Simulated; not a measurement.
# Al₂Cl₂F₄: single points with varied inputs, part 2 of 2

Gaussian basis; the settings change from run to run.

## Step 6: B2GP-PLYP/def2-mTZVPP

Options: charge -1, multiplicity 2.

The input, in.yaml:

```yaml
crystal:
  periodic: [false, false, false]
  atoms:
    - {symbol: F, position_ang: [-0.150104, -1.266245, 2.277671]}
    - {symbol: Al, position_ang: [0.568415, -0.914732, 0.857666]}
    - {symbol: Cl, position_ang: [2.333642, -1.767805, 0.220019]}
    - {symbol: F, position_ang: [-0.667391, -0.848049, -0.453194]}
    - {symbol: Al, position_ang: [-0.689536, 0.931024, -0.743746]}
    - {symbol: F, position_ang: [-2.080514, 1.566141, -0.179782]}
    - {symbol: Cl, position_ang: [0.151773, 1.433642, -2.557563]}
    - {symbol: F, position_ang: [0.533725, 0.866034, 0.578908]}
basis:
  gaussian: {orbitals: def2-mTZVPP}
total_charge: -1
magnetization: {spin_polarized: true, initial_magnetization: 1}
hamiltonian: {xc: {name: B2GP-PLYP}}
output: {forces: true}
```

On the command line:

```
dft run in.yaml --threads 4 --pin off --events-out ev --progress --plain --max-ram 11315MiB
```

The program printed, shortened:

```text
Functional definition: B2GP-PLYP
  name "B2GP-PLYP"
  cite "Karton, Tarnopolsky, Lamère, Schatz & Martin, J. Phys. Chem. A 112, 12868 (2008) doi:10.1021/jp801805p"
  cite "Becke, Phys. Rev. A 38, 3098 (1988) doi:10.1103/PhysRevA.38.3098"
  cite "Lee, Yang & Parr, Phys. Rev. B 37, 785 (1988) doi:10.1103/PhysRevB.37.785"
[...]
1702 factors; integrals over basis functions are off by at most 3.7e-4 eV
[...]
mean field -49083.39284866 eV, -1803.7814172695 hartree, gradient 1.6e-6 eV, S^2 0.751422; 4 other end points of the search recorded, 0 dependent functions left out
24 core orbitals not correlated: weight in the atoms' cores, before any rotation towards them, 1.000 or more for the frozen orbitals, at most 0.000 for the correlated occupied ones
reference -49083.39299019 eV, -1803.7814224708 hartree; 25, 24 occupied and 145, 146 virtual orbitals, 1702 factors
second order -41.06685645 eV of doubles, -0.00000000 eV of singles
[...]
Total energy: -49098.17705851 eV, -1804.3247269606 hartree
Atom 0 at    -0.150104    -1.266245     2.277671 Å, force    -0.494416    -0.406890     1.251088 eV/Å
Atom 1 at     0.568415    -0.914732     0.857666 Å, force    -0.387880     0.228106     0.072806 eV/Å
Atom 2 at     2.333642    -1.767805     0.220019 Å, force     1.488281    -0.771618    -0.450634 eV/Å
Atom 3 at    -0.667391    -0.848049    -0.453194 Å, force    -0.418916    -0.669656    -0.442759 eV/Å
Atom 4 at    -0.689536     0.931024    -0.743746 Å, force    -0.124031    -0.159131     0.408720 eV/Å
Atom 5 at    -2.080514     1.566141    -0.179782 Å, force    -1.204674     0.635275     0.346851 eV/Å
Atom 6 at     0.151773     1.433642    -2.557563 Å, force     0.630704     0.486685    -1.542294 eV/Å
Atom 7 at     0.533725     0.866034     0.578908 Å, force     0.510931     0.657229     0.356221 eV/Å
Dipole moment:     0.191739    -0.025785    -0.180357 e Å
```

Run time: 34 s. Hardware: 4 threads of Arm Neoverse V2, shared host; peak memory 1.2 GiB.

Largest force 1.736 eV/Å, ⟨S²⟩ 0.751.

## Step 7: revPBE/cc-pVTZ

Set apart from the defaults: unrestricted orbitals, D3(BJ) dispersion, high accuracy, the search for lower states set to full.

in.yaml: that of step 6 with these lines changed.

```diff
@@ -12,6 +12,7 @@
 basis:
-  gaussian: {orbitals: def2-mTZVPP}
-total_charge: -1
-magnetization: {spin_polarized: true, initial_magnetization: 1}
-hamiltonian: {xc: {name: B2GP-PLYP}}
+  gaussian: {orbitals: cc-pVTZ}
+magnetization: {spin_polarized: true, initial_magnetization: 0}
+hamiltonian: {xc: {name: revPBE}, dispersion: d3bj}
+accuracy: high
+scf: {lower_state_search: full}
 output: {forces: true}
```

Launched as before.

The program printed, shortened:

```text
Functional definition: revPBE
  name "revPBE"
  cite "Zhang & Yang, Phys. Rev. Lett. 80, 890 (1998) doi:10.1103/PhysRevLett.80.890"
  cite "Perdew, Burke & Ernzerhof, Phys. Rev. Lett. 77, 3865 (1996) doi:10.1103/PhysRevLett.77.3865"
[...]
4306 factors; integrals over basis functions are off by at most 7.4e-9 eV
[...]
mean field -49114.27801648 eV, -1804.9164262524 hartree, gradient 1.8e-8 eV, S^2 0.000000; 0 other end points of the search recorded, 0 dependent functions left out
[...]
reference -49114.27802262 eV, -1804.9164264781 hartree; 48, 48 occupied and 208, 208 virtual orbitals, 4306 factors
Total energy: -49114.77571510 eV, -1804.9347163393 hartree
Atom 0 at    -0.150104    -1.266245     2.277671 Å, force    -0.488713    -0.253839     0.990338 eV/Å
Atom 1 at     0.568415    -0.914732     0.857666 Å, force     0.488365    -0.201998    -0.232854 eV/Å
Atom 2 at     2.333642    -1.767805     0.220019 Å, force     0.452889    -0.217603    -0.165628 eV/Å
Atom 3 at    -0.667391    -0.848049    -0.453194 Å, force    -0.483745    -0.701479    -0.428483 eV/Å
Atom 4 at    -0.689536     0.931024    -0.743746 Å, force     0.283677     0.098268    -0.493372 eV/Å
Atom 5 at    -2.080514     1.566141    -0.179782 Å, force    -0.968213     0.449721     0.379890 eV/Å
Atom 6 at     0.151773     1.433642    -2.557563 Å, force     0.217691     0.127458    -0.465010 eV/Å
Atom 7 at     0.533725     0.866034     0.578908 Å, force     0.498050     0.699471     0.415119 eV/Å
Dipole moment:     0.100106    -0.013455    -0.094134 e Å
```

Run time: 28 s. Hardware: 4 threads of Arm Neoverse V2, shared host; peak memory 1.8 GiB.

Largest force 1.133 eV/Å, dipole 0.66 D, ⟨S²⟩ 0.000.

## Step 8: CAM-B3LYP/aug-cc-pVDZ

Options: finite nuclei, D4 dispersion.

in.yaml: that of step 7 with these lines changed.

```diff
@@ -12,7 +12,3 @@
 basis:
-  gaussian: {orbitals: cc-pVTZ}
-magnetization: {spin_polarized: true, initial_magnetization: 0}
-hamiltonian: {xc: {name: revPBE}, dispersion: d3bj}
-accuracy: high
-scf: {lower_state_search: full}
-output: {forces: true}
+  gaussian: {orbitals: aug-cc-pVDZ, nuclear_model: gaussian}
+hamiltonian: {xc: {name: CAM-B3LYP}, dispersion: d4}
```

Launched as before.

The program printed, shortened:

```text
Functional definition: CAM-B3LYP
  name "CAM-B3LYP"
  cite "Yanai, Tew & Handy, Chem. Phys. Lett. 393, 51 (2004) doi:10.1016/j.cplett.2004.06.011"
  cite "Iikura, Tsuneda, Yanai & Hirao, J. Chem. Phys. 115, 3540 (2001) doi:10.1063/1.1383587"
  cite "Becke, Phys. Rev. A 38, 3098 (1988) doi:10.1103/PhysRevA.38.3098"
  cite "Lee, Yang & Parr, Phys. Rev. B 37, 785 (1988) doi:10.1103/PhysRevB.37.785"
  cite "Vosko, Wilk & Nusair, Can. J. Phys. 58, 1200 (1980) doi:10.1139/p80-159"
[...]
  # Exact exchange under (alpha + beta erf(omega r))/r, Becke's under what is left of 1/r.
[...]
2084 factors; their error is unknown
634 factors; integrals over basis functions are off by at most 1.6e-5 eV
[...]
mean field -49120.63961684 eV, -1805.1502107535 hartree, gradient 5.9e-5 eV, S^2 0.000000; 0 other end points of the search recorded, 0 dependent functions left out
reference -49120.63978381 eV, -1805.1502168896 hartree; 48, 48 occupied and 152, 152 virtual orbitals, 2084 factors
Total energy: -49120.87665205 eV, -1805.1589216369 hartree
```

Wall time 6 s (4 threads of Arm Neoverse V2, shared host); peak memory 0.89 GiB.

## Step 9: B97M-V/aug-cc-pVTZ

Options: unrestricted orbitals, finite nuclei, the search for lower states set to off.

in.yaml: that of step 8 with these lines changed.

```diff
@@ -12,3 +12,6 @@
 basis:
-  gaussian: {orbitals: aug-cc-pVDZ, nuclear_model: gaussian}
-hamiltonian: {xc: {name: CAM-B3LYP}, dispersion: d4}
+  gaussian: {orbitals: aug-cc-pVTZ, nuclear_model: gaussian}
+magnetization: {spin_polarized: true, initial_magnetization: 0}
+hamiltonian: {xc: {name: B97M-V}}
+scf: {lower_state_search: off}
+output: {forces: true}
```

The command is unchanged.

The program printed, shortened:

```text
Functional definition: B97M-V
  name "B97M-V"
  cite "Mardirossian & Head-Gordon, J. Chem. Phys. 142, 074111 (2015) doi:10.1063/1.4907719"
  cite "Becke, J. Chem. Phys. 107, 8554 (1997) doi:10.1063/1.475007"
  cite "Vydrov & Van Voorhis, J. Chem. Phys. 133, 244103 (2010) doi:10.1063/1.3521275"
  # Of w^i u^j: cxij and so on, Table III.
[...]
  gx(w, u) = cx00 + cx01*u + cx02*u^2 + (cx10 + cx11*u)*w
  gss(w, u) = css00 + css02*u^2 + css10*w + (css32*w^3 + css42*w^4)*u^2
  gos(w, u) = cos00 + cos01*u + cos03*u^3 + cos10*w + cos32*w^3*u^2
[...]
      + integral(e_c_pw_mod_opposite_spin*gos(b97_w_opposite, b97_u_opposite)) + vv10(b, c)
[...]
2216 factors; their error is unknown
[...]
mean field -49113.35390347 eV, -1804.8824657255 hartree, gradient 4.1e-6 eV, S^2 0.000000; 0 other end points of the search recorded, 0 dependent functions left out
[...]
Total energy: -49113.35401253 eV, -1804.8824697333 hartree
Atom 0 at    -0.150104    -1.266245     2.277671 Å, force    -0.032068    -0.008005     0.050614 eV/Å
Atom 1 at     0.568415    -0.914732     0.857666 Å, force     0.041795    -0.020609    -0.014410 eV/Å
Atom 2 at     2.333642    -1.767805     0.220019 Å, force     0.007313    -0.001608    -0.005776 eV/Å
Atom 3 at    -0.667391    -0.848049    -0.453194 Å, force     0.035707     0.044773     0.023586 eV/Å
Atom 4 at    -0.689536     0.931024    -0.743746 Å, force     0.019213     0.012455    -0.043092 eV/Å
Atom 5 at    -2.080514     1.566141    -0.179782 Å, force    -0.050533     0.019121     0.027069 eV/Å
Atom 6 at     0.151773     1.433642    -2.557563 Å, force     0.006325    -0.000209    -0.007005 eV/Å
Atom 7 at     0.533725     0.866034     0.578908 Å, force    -0.027752    -0.045920    -0.030987 eV/Å
Dipole moment:     0.108913    -0.014639    -0.102416 e Å
Checks for a lower state left out: stability, starts, cluster_reference, orbital_swaps, neighbouring_geometries, increment
```

It took 33 s on 4 threads of Arm Neoverse V2, shared host; peak memory 1.2 GiB.

Largest force 0.062 eV/Å, dipole 0.72 D, ⟨S²⟩ 0.000.

## Step 10: RPBE/cc-pVTZ

Options: charge -1, multiplicity 2.

in.yaml: that of step 9 with these lines changed.

```diff
@@ -12,6 +12,6 @@
 basis:
-  gaussian: {orbitals: aug-cc-pVTZ, nuclear_model: gaussian}
-magnetization: {spin_polarized: true, initial_magnetization: 0}
-hamiltonian: {xc: {name: B97M-V}}
-scf: {lower_state_search: off}
+  gaussian: {orbitals: cc-pVTZ}
+total_charge: -1
+magnetization: {spin_polarized: true, initial_magnetization: 1}
+hamiltonian: {xc: {name: RPBE}}
 output: {forces: true}
```

Same command.

The program printed, shortened:

```text
Functional definition: RPBE
  name "RPBE"
  cite "Hammer, Hansen & Nørskov, Phys. Rev. B 59, 7413 (1999) doi:10.1103/PhysRevB.59.7413"
  cite "Perdew, Burke & Ernzerhof, Phys. Rev. Lett. 77, 3865 (1996) doi:10.1103/PhysRevLett.77.3865"
[...]
1676 factors; their error is unknown
[...]
mean field -49119.89766916 eV, -1805.1229446792 hartree, gradient 4.0e-5 eV, S^2 0.751663; 1 other end points of the search recorded, 0 dependent functions left out
[...]
reference -49119.89772415 eV, -1805.1229467000 hartree; 49, 48 occupied and 207, 208 virtual orbitals, 1676 factors
Total energy: -49119.89772415 eV, -1805.1229467000 hartree
Atom 0 at    -0.150104    -1.266245     2.277671 Å, force    -0.946258    -0.550760     2.015854 eV/Å
Atom 1 at     0.568415    -0.914732     0.857666 Å, force     0.090818    -0.078620     0.025184 eV/Å
Atom 2 at     2.333642    -1.767805     0.220019 Å, force     1.856344    -0.914514    -0.641694 eV/Å
Atom 3 at    -0.667391    -0.848049    -0.453194 Å, force    -0.779326    -1.200466    -0.771433 eV/Å
Atom 4 at    -0.689536     0.931024    -0.743746 Å, force    -0.009077     0.067834    -0.101953 eV/Å
Atom 5 at    -2.080514     1.566141    -0.179782 Å, force    -1.963560     0.941903     0.720750 eV/Å
Atom 6 at     0.151773     1.433642    -2.557563 Å, force     0.858622     0.549440    -1.911770 eV/Å
Atom 7 at     0.533725     0.866034     0.578908 Å, force     0.892438     1.185185     0.665063 eV/Å
Dipole moment:     0.161644    -0.021747    -0.152056 e Å
```

It took 11 s on 4 threads of Arm Neoverse V2, shared host.

Largest force 2.294 eV/Å, ⟨S²⟩ 0.752.

## Step 11: All runs side by side

```csv
level,charge,multiplicity,geometry,functions,energy (eV),time
wB97/6-31G,-1,2,relaxed,88,-49110.764,32 s
B2PLYP/def2-mTZVPP,0,1,relaxed,194,-49105.683,47 s
wPBEh/def2-TZVP,0,1,shaken,272,-49095.144,22 s
wPBEh/x2c-TZVPPall,0,1,shaken,292,-49200.300,9.5 s
B2GP-PLYP/def2-mTZVPP,-1,2,relaxed,194,-49098.177,34 s
revPBE/cc-pVTZ,0,1,relaxed,256,-49114.776,28 s
CAM-B3LYP/aug-cc-pVDZ,0,1,relaxed,200,-49120.877,6 s
B97M-V/aug-cc-pVTZ,0,1,relaxed,384,-49113.354,33 s
RPBE/cc-pVTZ,-1,2,relaxed,256,-49119.898,11 s
```

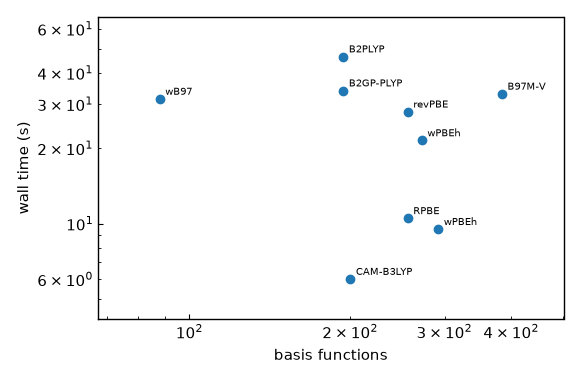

Wall time against the number of basis functions (shared host).

## Step 12: Results

What follows sums up all 2 parts.

| quantity | value |
| --- | --- |
| runs | 9 |
| quickest | CAM-B3LYP/aug-cc-pVDZ, 6 s |
| slowest | B2PLYP/def2-mTZVPP, 47 s |
| spread of total energies, same state and geometry | 15.2 eV |
| dipole, same state and geometry | 0.65 to 0.72 D |

What this shows: B2PLYP/def2-mTZVPP took 8 times as long as CAM-B3LYP/aug-cc-pVDZ. The jobs differ in tasks and options as well as level. Total energies at one charge and spin differ by 15 eV between levels, so only differences within one level mean anything. At the PBE0-D4/def2-TZVP geometry and in the same state, the sound runs without point charges leave forces up to 1.13 eV/Å (revPBE/cc-pVTZ), against 60.2 eV/Å where the atoms were moved. At that geometry and state the dipole changes by 11 % between the lowest and highest value.
